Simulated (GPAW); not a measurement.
# A GW run on GaAs (P6_3mc) in GPAW, with inputs changed

Aim: change inputs of a GW run on GaAs (P6_3mc) and see what moves.

Main program and level: GPAW 26.7.0; LDA and many-body steps on it, plane waves.

## (1) The structure

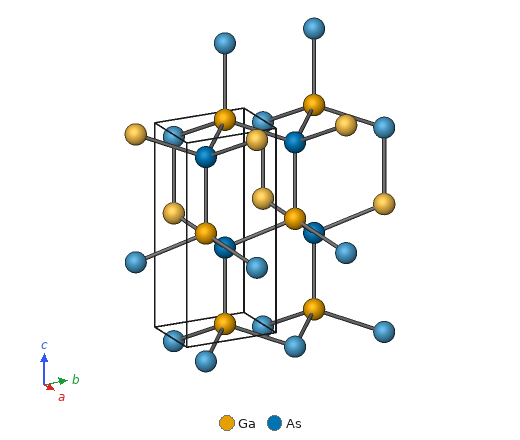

The cell as given, slightly off an axis (gallium orange, arsenic blue). 1×2×1 cells are drawn. Some periodic images of atoms are drawn too.

As a file:

```cif
data_structure
_symmetry_space_group_name_H-M 'P6_3mc'
_symmetry_Int_Tables_number 186
_cell_length_a 3.9936
_cell_length_b 3.9936
_cell_length_c 6.5861
_cell_angle_alpha 90.000
_cell_angle_beta 90.000
_cell_angle_gamma 120.000
_cell_volume 90.97
loop_
_atom_site_label
_atom_site_type_symbol
_atom_site_symmetry_multiplicity
_atom_site_Wyckoff_symbol
_atom_site_fract_x
_atom_site_fract_y
_atom_site_fract_z
_atom_site_occupancy
Ga1 Ga 2 b 0.33333 0.66667 0.00000 1
As1 As 2 b 0.33333 0.66667 0.37402 1
```

The cell and positions are those that the Materials Project relaxed with its own functionals (PBE, PBE+U or r2SCAN), kept fixed. This is not the form that GaAs usually takes at ambient conditions.

## (2) Base

This step: GPAW 26.7.0; G0W0 on LDA, plane waves, PAW.

Now the one-shot GW correction: screening in the RPA, then the self-energy of the levels asked for.

File run.py:

```python
import json
import numpy as np
from gpaw.mpi import world
from gpaw.response.g0w0 import G0W0

gw = G0W0('full.gpw',
    filename='gw',
    kpts=[0],
    bands=(6, 10),
    ecut=60,
    nbands=96,
    integrate_gamma='WS',
    ppa=True)
gw.calculate()
res = {mode: {k: v for k, v in r.items() if k != 'sigma_eskwn'}
       for mode, r in gw.all_results.items()}

if world.rank == 0:
    with open('result.json', 'w') as f:
        json.dump(res, f, default=lambda x: x.tolist())
```

The run is started by

```console
$ mpirun -n 4 gpaw python run.py
```

Numbers of over 12 decimals in the logs are rounded to 6 here.

The program printed:

```text
Using integrator: PointIntegrator
FrequencyGridDescriptor(from 0.000+0.000j to 0.000+27.211j eV, 2 points)
Nonperiodic BCs:  [False False False]
Using integrator: PointIntegrator
FrequencyGridDescriptor(from 0.000+0.000j to 0.000+27.211j eV, 2 points)
Nonperiodic BCs:  [False False False]
  ___  _ _ _
 |   || | | |
 | | || | | |
 |__ ||_____|
 |___|

BZ k-points: Symmetries present (total): 6

  [... matrices ...]
18 k-points: 3 x 3 x 2 Monkhorst-Pack grid + [0.000000,0.000000,1/4]
6 k-points in the irreducible part of the Brillouin zone
       k-points in crystal coordinates                weights
   0:     0.00000000    0.00000000    0.00000000          1/18
   1:     0.00000000    0.00000000    0.50000000          1/18
   2:     0.33333333    0.00000000    0.00000000          6/18
   3:     0.33333333    0.00000000    0.50000000          6/18
   4:     0.33333333    0.33333333    0.00000000          2/18
   5:     0.33333333    0.33333333    0.50000000          2/18

Distributing spins, k-points and bands (1 x 1 x 4) over 4 processes
Number of blocks: 1

Quasi particle states:
k-points (IBZ indices): [0]
Band range: (6, 10)
  [... matrices ...]
Computational parameters:
Plane wave cut-off: 60 eV
Number of bands: 96
Coulomb cutoff: None
Broadening: 0.1 eV

fxc modes: GW
Kernel: RPA
Using Godby-Needs plasmon-pole approximation:
  Fitting energy: i*E0, E0 = 1.000 Hartree
Summing all q:

Calculating screened Coulomb potential
No Coulomb truncation
FrequencyGridDescriptor(from 0.000+0.000j to 0.000+27.211j eV, 2 points)
Removing empty qpoint cache files...

Calculating chi0 body with:
    Ground state adapter containing:
    Number of spins: 1
    Number of kpoints: 18
    Number of irreducible kpoints: 6
    Number of completely occupied states: 8
    Number of partially occupied states: 8
    Occupied states memory: 1.708984375 M / cpu

    Linear response parametrization:
    q_c: [0.0, 0.0, 0.0]
    Number of frequency points: 2
    Planewave cutoff: 60.0
    Number of bands: 96
    Number of planewaves: 99
    Broadening (eta): 1e-06
    comm.size: 4
    kncomm.size: 4
    blockcomm.size: 1

    Memory estimate of potentially large arrays:
        chi0_wGG: 0.299103 M / cpu
Integrating chi0 body.

Symmetries of q_c:
    Direct symmetries (Uq -> q): 6
    Indirect symmetries (TUq -> q): 6
In total 12 allowed symmetries.

  [... matrices ...]
6 groups of equivalent kpoints. 66.666667% reduction.

Integral kind: response function
Integrating chi0 head and wings.

Symmetries of q_c:
    Direct symmetries (Uq -> q): 6
    Indirect symmetries (TUq -> q): 6
In total 12 allowed symmetries.

  [... matrices ...]
6 groups of equivalent kpoints. 66.666667% reduction.

Integral kind: response function wings

Calculating chi0 body with:
    Ground state adapter containing:
    Number of spins: 1
    Number of kpoints: 18
    Number of irreducible kpoints: 6
    Number of completely occupied states: 8
    Number of partially occupied states: 8
    Occupied states memory: 1.708984375 M / cpu

[... the further q-points ...]

Results:
f:      Occupation numbers
eps:     KS-eigenvalues [eV]
vxc:     KS vxc [eV]
exx:     Exact exchange [eV]
sigma:   Self-energies [eV]
dsigma:  Self-energy derivatives
Z:       Renormalization factors
qp:      QP-energies [eV]

k-point 0 (0): (0.000, 0.000, 0.000)                GW
band       f     eps     vxc     exx   sigma  dsigma       Z      qp
                                                                   GW
   6   1.000   4.644 -15.253 -16.772   1.710  -0.268   0.789   4.795
   7   1.000   4.644 -15.253 -16.772   1.710  -0.268   0.789   4.795
   8   0.000   4.956 -16.677 -11.890  -3.123  -0.257   0.795   6.279
   9   0.000   5.239 -13.847  -9.165  -3.495  -0.256   0.796   6.184
```

It took 15 s on 4 MPI ranks of Intel Xeon Platinum 8259CL at 2.50GHz (Skylake/Cascade Lake), shared host; peak memory 1.1 GiB; 58 s of CPU time.

This step gave:

```yaml
g0w0_gap_on_the_points_computed: 1.389 eV
least_direct_g0w0_gap_on_the_computed_points: 1.389 eV
z_at_the_valence_top: 0.7887
z_at_the_conduction_bottom: 0.7960
starting_gap_on_the_mesh: 0.3115 eV
k_of_the_valence_top: 0, 0, 0
k_of_the_conduction_bottom: 0, 0, 0
```

The gap on the mesh goes from 0.31 eV to 1.39 eV, a correction of +1.08 eV.

## (3) Low response cutoff

run.py, as its differences from that of step 2:

```diff
@@ -9,4 +9,4 @@
     bands=(6, 10),
-    ecut=60,
-    nbands=96,
+    ecut=20,
+    nbands=147,
     integrate_gamma='WS',
```

The run is started by

```console
$ mpirun -n 4 gpaw python run.py
```

The program printed:

```text
Using integrator: PointIntegrator
FrequencyGridDescriptor(from 0.000+0.000j to 0.000+27.211j eV, 2 points)
Nonperiodic BCs:  [False False False]
Using integrator: PointIntegrator
FrequencyGridDescriptor(from 0.000+0.000j to 0.000+27.211j eV, 2 points)
Nonperiodic BCs:  [False False False]
  ___  _ _ _
 |   || | | |
 | | || | | |
 |__ ||_____|
 |___|

BZ k-points: Symmetries present (total): 6

  [... matrices ...]
18 k-points: 3 x 3 x 2 Monkhorst-Pack grid + [0.000000,0.000000,1/4]
6 k-points in the irreducible part of the Brillouin zone
       k-points in crystal coordinates                weights
   0:     0.00000000    0.00000000    0.00000000          1/18
   1:     0.00000000    0.00000000    0.50000000          1/18
   2:     0.33333333    0.00000000    0.00000000          6/18
   3:     0.33333333    0.00000000    0.50000000          6/18
   4:     0.33333333    0.33333333    0.00000000          2/18
   5:     0.33333333    0.33333333    0.50000000          2/18

Distributing spins, k-points and bands (1 x 1 x 4) over 4 processes
Number of blocks: 1

Quasi particle states:
k-points (IBZ indices): [0]
Band range: (6, 10)
  [... matrices ...]
Computational parameters:
Plane wave cut-off: 20 eV
Number of bands: 147
Coulomb cutoff: None
Broadening: 0.1 eV

fxc modes: GW
Kernel: RPA
Using Godby-Needs plasmon-pole approximation:
  Fitting energy: i*E0, E0 = 1.000 Hartree
Summing all q:

Calculating screened Coulomb potential
No Coulomb truncation
FrequencyGridDescriptor(from 0.000+0.000j to 0.000+27.211j eV, 2 points)
Removing empty qpoint cache files...

Calculating chi0 body with:
    Ground state adapter containing:
    Number of spins: 1
    Number of kpoints: 18
    Number of irreducible kpoints: 6
    Number of completely occupied states: 8
    Number of partially occupied states: 8
    Occupied states memory: 1.708984375 M / cpu

    Linear response parametrization:
    q_c: [0.0, 0.0, 0.0]
    Number of frequency points: 2
    Planewave cutoff: 20.0
    Number of bands: 147
    Number of planewaves: 23
    Broadening (eta): 1e-06
    comm.size: 4
    kncomm.size: 4
    blockcomm.size: 1

    Memory estimate of potentially large arrays:
        chi0_wGG: 0.016144 M / cpu
Integrating chi0 body.

Symmetries of q_c:
    Direct symmetries (Uq -> q): 6
    Indirect symmetries (TUq -> q): 6
In total 12 allowed symmetries.

  [... matrices ...]
6 groups of equivalent kpoints. 66.666667% reduction.

Integral kind: response function
Integrating chi0 head and wings.

Symmetries of q_c:
    Direct symmetries (Uq -> q): 6
    Indirect symmetries (TUq -> q): 6
In total 12 allowed symmetries.

  [... matrices ...]
6 groups of equivalent kpoints. 66.666667% reduction.

Integral kind: response function wings

Calculating chi0 body with:
    Ground state adapter containing:
    Number of spins: 1
    Number of kpoints: 18
    Number of irreducible kpoints: 6
    Number of completely occupied states: 8
    Number of partially occupied states: 8
    Occupied states memory: 1.708984375 M / cpu

[... the further q-points ...]

Results:
f:      Occupation numbers
eps:     KS-eigenvalues [eV]
vxc:     KS vxc [eV]
exx:     Exact exchange [eV]
sigma:   Self-energies [eV]
dsigma:  Self-energy derivatives
Z:       Renormalization factors
qp:      QP-energies [eV]

k-point 0 (0): (0.000, 0.000, 0.000)                GW
band       f     eps     vxc     exx   sigma  dsigma       Z      qp
                                                                   GW
   6   1.000   4.644 -15.253 -16.772   2.086  -0.246   0.802   5.100
   7   1.000   4.644 -15.253 -16.772   2.086  -0.246   0.802   5.100
   8   0.000   4.956 -16.677 -11.890  -3.024  -0.236   0.809   6.382
   9   0.000   5.239 -13.847  -9.165  -3.394  -0.241   0.806   6.277
```

Wall time 17 s (4 MPI ranks); peak memory 1.3 GiB; 67 s of CPU time.

This step gave:

```
G0W0 gap on the points computed              : 1.177 eV
least direct G0W0 gap on the computed points : 1.177 eV
Z at the valence top                         : 0.8024
Z at the conduction bottom                   : 0.8060
starting gap on the mesh                     : 0.3115 eV
k of the valence top                         : 0, 0, 0
k of the conduction bottom                   : 0, 0, 0
```

## (4) Correction for sheets without truncation

run.py, as its differences from that of step 3:

```diff
@@ -9,6 +9,7 @@
     bands=(6, 10),
-    ecut=20,
+    ecut=80,
     nbands=147,
-    integrate_gamma='WS',
-    ppa=True)
+    integrate_gamma='sphere',
+    ppa=True,
+    q0_correction=True)
 gw.calculate()
```

The run is started by

```console
$ mpirun -n 4 gpaw python run.py
```

The program printed:

```text
Using integrator: PointIntegrator
FrequencyGridDescriptor(from 0.000+0.000j to 0.000+27.211j eV, 2 points)
Nonperiodic BCs:  [False False False]
Using integrator: PointIntegrator
FrequencyGridDescriptor(from 0.000+0.000j to 0.000+27.211j eV, 2 points)
Nonperiodic BCs:  [False False False]

--- the script ended with ---
AssertionError
```

Wall time 15 s (4 MPI ranks); peak memory 0.58 GiB.

The run stopped with an error after 15 s.

The fault put into this input: correction for sheets without truncation.

## (5) The runs together

Times are wall times on 4 MPI ranks of Intel Xeon Platinum 8259CL at 2.50GHz (Skylake/Cascade Lake), shared host, good to a factor of about two.

| run | mesh | bands | screening cutoff (eV) | DFT gap (eV) | gap on the mesh (eV) | direct (eV) | time |
| --- | --- | --- | --- | --- | --- | --- | --- |
| base | 3×3×2 | 96 | 60 | 0.312 | 1.389 | 1.389 | 15 s |
| low response cutoff | 3×3×2 | 147 | 20 | 0.312 | 1.177 | 1.177 | 17 s |

## (6) Summary of results

```
base                : 1.389 eV
low response cutoff : 1.177 eV
known limits        : not at the basis limit; no spin-orbit coupling; coarse k mesh
```

**Reading.** Low response cutoff: −0.212 eV against base (keys changed: ecut_chi and nbands; the shift is their joint effect). Bands and cutoff are finite, so the gap is not at the basis limit. The miss can reach some tenths of an eV and take either sign; the mesh is an error of its own. These stock PAW sets were not made for GW; the filled d or f shell of As and Ga lies in the frozen core, which bears on start and correction. In the G0W0 runs levels were corrected at 1 k point alone, so a gap called «on the mesh» is the least over those, and an edge elsewhere would be missed. The 3×3×2 mesh is coarse for this cell, which bears on the long-range parts of exchange and screening. The many-body steps are scalar-relativistic: spin-orbit coupling is not in them.

[Paths, hosts, dates, memory and timing lines, banners, echoed tables and standing remarks are left out of the program output.]

[Logs are printed without paths, hosts, clocks, repeated set-up lines and the standing remarks that a program may print on its own settings, such as how far it seeks lower states.]

[Runs of the session that timed out or met a known fault of the program may be left out.]

[Hosts, paths, dates, database ids (printed as entryN), source tags and the programs' standing remarks are cut or masked in the printed files.]
